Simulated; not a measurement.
# Lattice vibrations of TaC along high-symmetry lines

TaC in the cubic space group Fm3̄m, a = 4.414 Å. The phonons were computed with LDA from force constants that density-functional perturbation theory gave on 4 × 4 × 4 wavevectors, at the computed lattice constants. The density of states beside it is slightly smoothed.

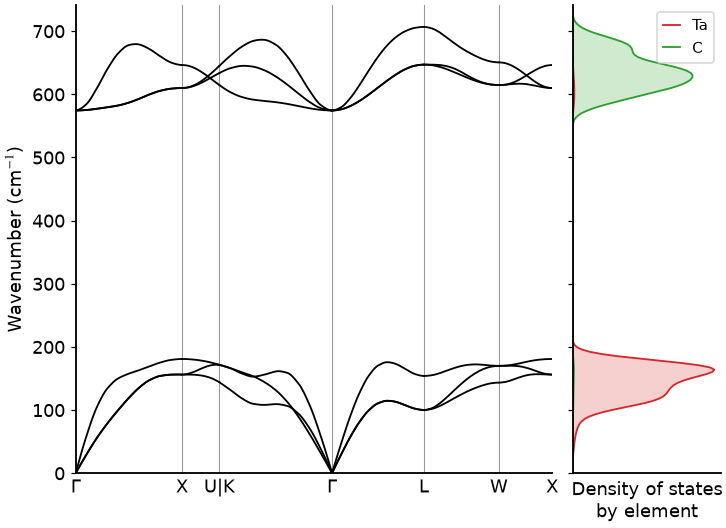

**How many atoms does the primitive cell hold, judging by the number of branches?** Two: there are 6 branches, three for each atom.

**What is the widest gap in the spectrum on these lines?** It runs from 181 to 574 cm⁻¹, with three branches below it.

**What is the highest frequency on the path, in cm⁻¹ and in THz?** 707 cm⁻¹, which is 21.19 THz.

**Which of the acoustic branches coincide along a line from Γ?** Along Γ–X, for example, the two lowest branches coincide: they are the transverse acoustic pair, which reaches 156 cm⁻¹ at X.

Under the gap Ta carries nearly 100 % of the kinetic energy, over it C carries nearly 100 %.

Run time: 2.3 min on 8 threads of Arm Neoverse V1, shared host (DFPT phonons, LDA, TaC, 2 atoms, k-mesh 16×16×16, cutoff 420 eV, q-mesh 4×4×4).
